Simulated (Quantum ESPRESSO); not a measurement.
# Phonons of Hf

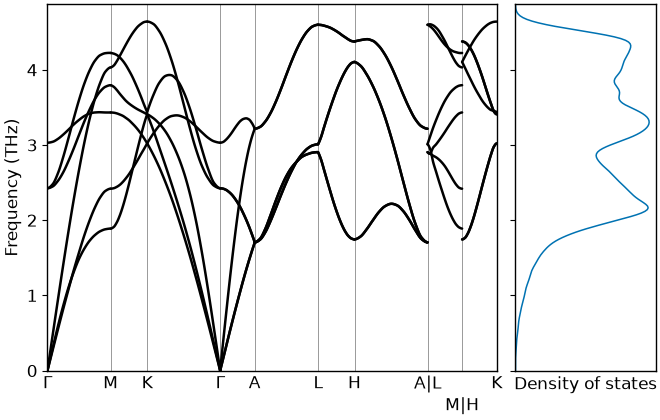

Hafnium (Hf) in the hexagonal space group P6₃/mmc, with a = 3.199 Å and c = 5.059 Å. The phonons were computed with PBE in Quantum ESPRESSO by density-functional perturbation theory on 3 × 3 × 2 wavevectors (a plane-wave cutoff of 680 eV and 15 × 15 × 8 k-points), at the computed lattice constants. The density of states is smoothed a little.

The top of the dispersion is 4.64 THz, reached at K. Along Γ–A, for example, the two lowest branches coincide: they are the transverse acoustic pair, which reaches 1.71 THz at A. With these modes the heat capacity at 300 K is 98 % of the Dulong–Petit value.

| point | frequencies (THz) |
| --- | --- |
| Γ | 0.00 (3×), 2.43 (2×), 3.03 |
| M | 1.89, 2.42, 3.43, 3.80, 4.03, 4.22 |
| K | 3.02 (2×), 3.41 (2×), 3.44, 4.64 |
| A | 1.71 (4×), 3.22 (2×) |
| L | 2.90 (2×), 3.01 (2×), 4.60 (2×) |
| H | 1.74 (2×), 4.10 (2×), 4.38 (2×) |

Wall times in the study that this comes from, which may hold more runs than are used here (PBE, Hf, 2 atoms, k-mesh 15×15×8, cutoff 50 Ry, q-mesh 3×3×2), on shared hosts:

| program | run | hardware | wall time |
| --- | --- | --- | --- |
| Quantum ESPRESSO's ph.x | phonons by linear response | 8 MPI ranks of Intel Xeon at 2.70GHz | 47 min |
| Quantum ESPRESSO's matdyn.x | phonon dispersion | 1 thread of Intel Xeon at 2.70GHz | 0.69 s |

Each time is that of one step. Some steps read the files of earlier runs, which need not all be listed here.

[This study's Quantum ESPRESSO runs used version 7.5.]
